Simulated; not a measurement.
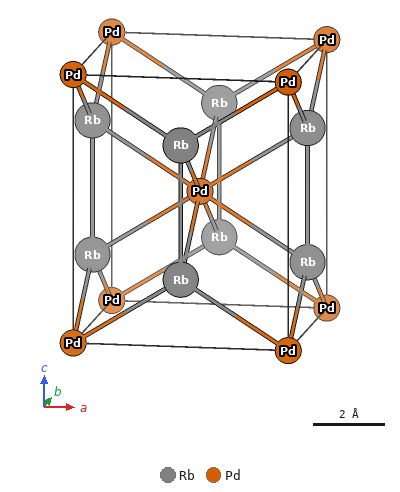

Fig. 1: The input geometry (ball-and-stick view of the cell 2 times as large as that of the calculation, set on its symmetry axes, seen slightly off an axis). Near neighbours in the crystal (not all of them lie inside the picture): Rb has 4 Pd at 3.64 Å and 2 Rb at 3.87 Å; Pd has 8 Rb at 3.64 Å.

## Single-point calculation of Rb2Pd

System: Rb2Pd (I4/mmm, 3 atoms in the cell).
Method: DFT PBE, scalar-relativistic, plane waves, PAW, no spin polarisation.

The structure derives from a Materials Project entry.

## Input file
```yaml
crystal:
  lattice:
    - [0.0, 4.3646048545, 3.868785743]
    - [4.3646048545, 0.0, 3.868785743]
    - [4.3646048545, 4.3646048545, 0.0]
  atoms:
    - { symbol: Rb, position: [0.25, 0.25, 0.25] }
    - { symbol: Rb, position: [0.75, 0.75, 0.75] }
    - { symbol: Pd, position: [0.0, 0.0, 0.0] }
basis:
  ecutwfc: 420
kpoints:
  mp_grid: { grid: [6, 6, 6] }
hamiltonian:
  xc: pbe
scf:
  occupations: { method: gaussian, width: 0.05 }
output:
  forces: true
  stress: true
  eigenvalues: true
```

Run on 1 thread of Arm Neoverse N1, 90 GiB of memory available, shared host.

Run as:
```bash
dft run input.yaml --threads 1 --pin off --max-ram 2048MiB --backend cpu --events-out ev --progress --plain --runs-dir out
```

## Log
```
Engine: dft, aarch64-unknown-linux-gnu
Pseudopotentials: kind: paw
Pseudopotential: Rb, paw, valence charge 9, recommended cutoff 420 eV (normal), Rb.paw
Pseudopotential: Pd, paw, valence charge 18, recommended cutoff 420 eV (normal), Pd.paw
Functional definition: PBE
  parameter kappa = 0.804
  parameter beta = 0.06672455060314922
  exchange = pbe_x(kappa = kappa, mu = beta*pi^2/3)
  correlation = pbe_c(beta = beta)
Crystal: 3 atoms, lattice volume = 147.399 Å³
Basis set: ecut = 420 eV, 2901 PW (Γ), exchange–correlation on 80×80×90 points (8 copies of the dense FFT grid, shifted against one another)
Bands: 22, of which v1, the nominal top of the filled ones, is band 18 counted from 1 (17 counted from 0)
Symmetry: 16 space group operations
Space group: I4/mmm (ITA 139), of the structure as read, at distance tolerance 5.3e-5 Å
k-points: 30 of 216
Non-local potential: Rb, projectors of the file, l = 0: 3, l = 1: 2, l = 2: 2
Non-local potential: Pd, projectors of the file, l = 0: 2, l = 1: 2, l = 2: 2, l = 3: 1
PAW form: soft (Blöchl's): semilocal exchange-correlation on the pseudo side does not see the compensation charge
PAW one-centre angular grid: Rb, 110 points (default); XC on 64 Gauss nodes
PAW one-centre angular grid: Pd, 590 points (default); XC on 64 Gauss nodes
Initial density: superposition of atomic densities (neutral atoms: chi_scale 0, normalization atom), corrected by the library's trained network
Initial wavefunctions: pseudopotential atomic-orbital guess
Functional: x = pbe(κ = 0.804, μ = 0.2195149727645171), c = pbe(β = 0.06672455060314922)
SCF iter   1: F=—  HF=-13507.177243 eV  |F-HF|=—  |Δ(HF+E_count)|=         —  Δρ=3.83e-3  dr2=5.41e-2  ethr=1.77e-3  ⟨swp⟩=6.2  Hψ=3259  notcnv=0
preconditioner: auto → Resta (q_TF=auto, 2.157 Å⁻¹)  ε∞=3.9  [insulator: Δε(μ)=0.733 eV  Ē_g=8.766 eV  σ=0.050 eV  W_gap=1.00  n_scr=18 (ndim 8)  ℏωp=15.0 eV  f_vac=0.156  D(μ)=0.00/eV (n_scr^D=0)  ε∞_Penn≈3.9]
SCF iter   2: F=—  HF=-13507.173259 eV  |F-HF|=—  |Δ(HF+E_count)|=   3.98e-3  Δρ=3.41e-3  dr2=1.74e-2  ethr=1.50e-4  ⟨swp⟩=2.1  Hψ=1191  notcnv=0
SCF iter   3: F=—  HF=-13507.170857 eV  |F-HF|=—  |Δ(HF+E_count)|=   2.40e-3  Δρ=8.06e-4  dr2=3.30e-3  ethr=4.84e-5  ⟨swp⟩=2.0  Hψ=823  notcnv=0
SCF iter   4: F=—  HF=-13507.171258 eV  |F-HF|=—  |Δ(HF+E_count)|=   4.02e-4  Δρ=2.39e-4  dr2=2.90e-4  ethr=9.17e-6  ⟨swp⟩=2.0  Hψ=822  notcnv=0
SCF iter   5: F=—  HF=-13507.171607 eV  |F-HF|=—  |Δ(HF+E_count)|=   3.48e-4  Δρ=6.70e-5  dr2=2.39e-5  ethr=8.07e-7  ⟨swp⟩=2.1  Hψ=867  notcnv=0
SCF iter   6: F=—  HF=-13507.171676 eV  |F-HF|=—  |Δ(HF+E_count)|=   6.99e-5  Δρ=2.32e-5  dr2=1.27e-6  ethr=6.63e-8  ⟨swp⟩=2.2  Hψ=999  notcnv=0
SCF iter   7: F=-13507.171679 eV  HF=-13507.171679 eV  |F-HF|=8.43e-8  |Δ(HF+E_count)|=   2.75e-6  Δρ=4.60e-6  dr2=5.35e-8  ethr=2.78e-10  ⟨swp⟩=6.0  Hψ=3739  notcnv=0
SCF 1 converged in 7 iterations: F = -13507.171679 eV  dr2 = 5.35e-8
  greatest PAW one-centre occupation: 0.999 electrons in one spin orbital (limit 2), on the Pd atom at site 2 (counted from 0), in its partial waves of l = 0
```

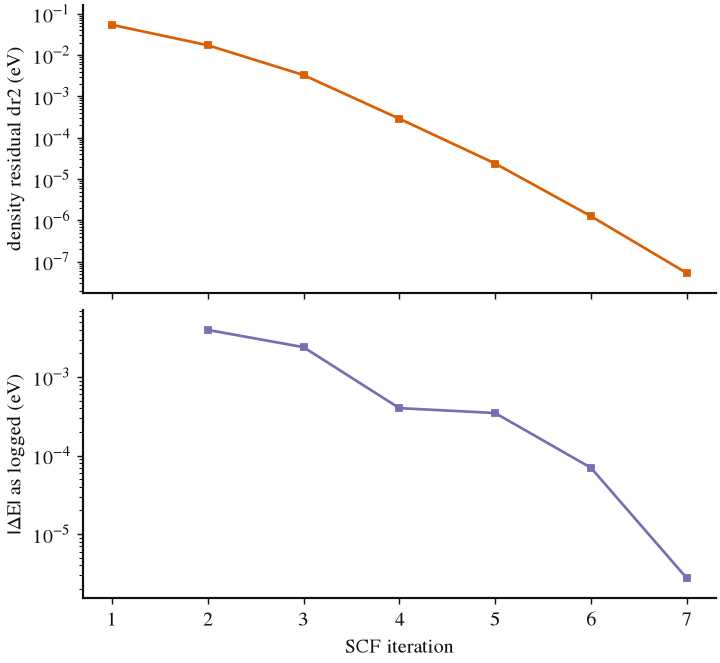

Fig. 2: Convergence of the self-consistent field: density residual dr2 and size of the energy change against the SCF iteration. The residual falls at every step.

```
SCF converged after 7 iterations
Free energy (F): -13507.171679 eV
Harris-Foulkes:  -13507.171679 eV  (|F-HF|=8.43e-8)
Internal energy: -13507.171679 eV  (E = F + TS)
E sigma→0 (E₀):  -13507.171679 eV
Fermi energy:    4.243834 eV
--- Per-component energies (eV) ---
  E_band       = -568.457569
  E_kinetic    = 903.235829
  E_local      = -4943.120329  (includes V_loc(G=0)·N_el)
  E_nonlocal   = 564.839637
  E_hartree    = 1898.910232
  E_xc         = -428.720524
  E_vxc        = -483.620447  (∫ρ·V_xc dr)
  E_paw        = -8988.488107  (= ΣΔE_a)
  E_vpaw       = -407.620509  (= ΣTr[D̂ρ^β])
  E_aug_tail   = 0.000206  (compensation charges beyond the density's cutoff)
  E_ewald      = -2513.828624
  E_smearing   = -0.000000  (= −TS)
  E_closure    = -0.000000  (closes the sum)
  Σ components = -13507.171679   (vs F -13507.171679, Δ=0.00e0)
--- Forces (eV/Å), atoms counted from 1 ---
  atom   1  Rb     0.00000000     0.00000000     0.00000000
  atom   2  Rb    -0.00000000     0.00000000     0.00000000
  atom   3  Pd    -0.00000000     0.00000000     0.00000000
  max |Σ_I F_I| component: 2.78e-17 eV/Å
--- Stress (GPa, compression-positive) ---
       -1.069856       0.000000       0.000000
        0.000000      -1.069856       0.000000
        0.000000       0.000000       0.655158
  P = ⅓ Tr σ = -0.4949 GPa (-4.949 kbar)
--- Band table (eV; the first three rows and the last of 30) ---
  k-point 0: bands = ["-78.1483", "-43.9329", "-43.9329", "-43.9079", "-23.7247", "-23.6672", "-8.1105", "-7.8275", "-7.8275", "-7.7204", "-7.7204", "-7.6196", "2.1051", "3.2540", "3.3578", "3.3631", "3.3968", "3.3968", "6.2556", "6.2556", "6.6424", "7.8696"]
  k-point 1: bands = ["-78.1483", "-43.9329", "-43.9329", "-43.9079", "-23.7208", "-23.6710", "-8.0813", "-7.8225", "-7.8217", "-7.7322", "-7.7290", "-7.6574", "2.3272", "3.2688", "3.3481", "3.3626", "3.3813", "3.3959", "5.9073", "6.3800", "6.6700", "7.8799"]
  k-point 2: bands = ["-78.1483", "-43.9329", "-43.9329", "-43.9079", "-23.7101", "-23.6814", "-7.9997", "-7.8087", "-7.8049", "-7.7660", "-7.7515", "-7.7494", "2.8788", "3.2975", "3.3299", "3.3668", "3.3817", "3.3951", "5.1921", "6.6564", "7.0298", "7.9460"]
  k-point 29: bands = ["-78.1483", "-43.9329", "-43.9329", "-43.9079", "-23.7058", "-23.6849", "-8.1753", "-7.9041", "-7.9041", "-7.6610", "-7.6610", "-7.5890", "3.2050", "3.2937", "3.3840", "3.4079", "3.4079", "3.9031", "5.0428", "6.4430", "6.9234", "6.9234"]
```

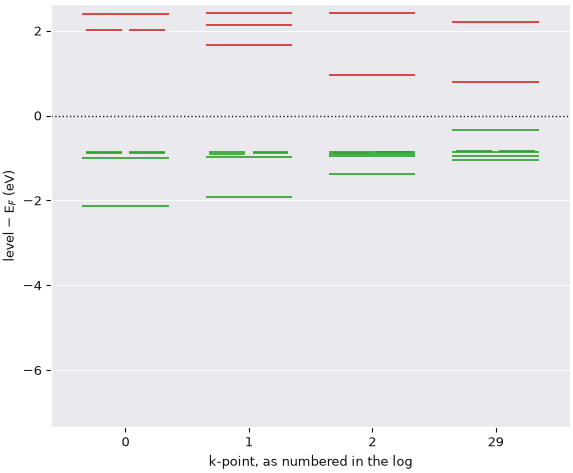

Fig. 3: Kohn–Sham levels near the Fermi level (dotted) at the few k-points that the log prints; levels within 0.02 eV of each other stand side by side. Among these points the highest filled and lowest empty levels are 1.14 eV apart; the gap on the full mesh, 0.68 eV, has an edge at a point that isn't printed.

## Results in brief

- outcome: converged
- space group (tolerance 0.01 Å): I4/mmm (139)
- electrons treated: 36
- free energy: −13507.1717 eV
- Fermi energy: 4.244 eV
- gap on the k-point mesh: 0.68 eV
- pressure: −0.49 GPa
- largest force (length of the vector): under 0.001 eV/Å
- wall time: 9.3 s
- peak memory: 0.43 GiB
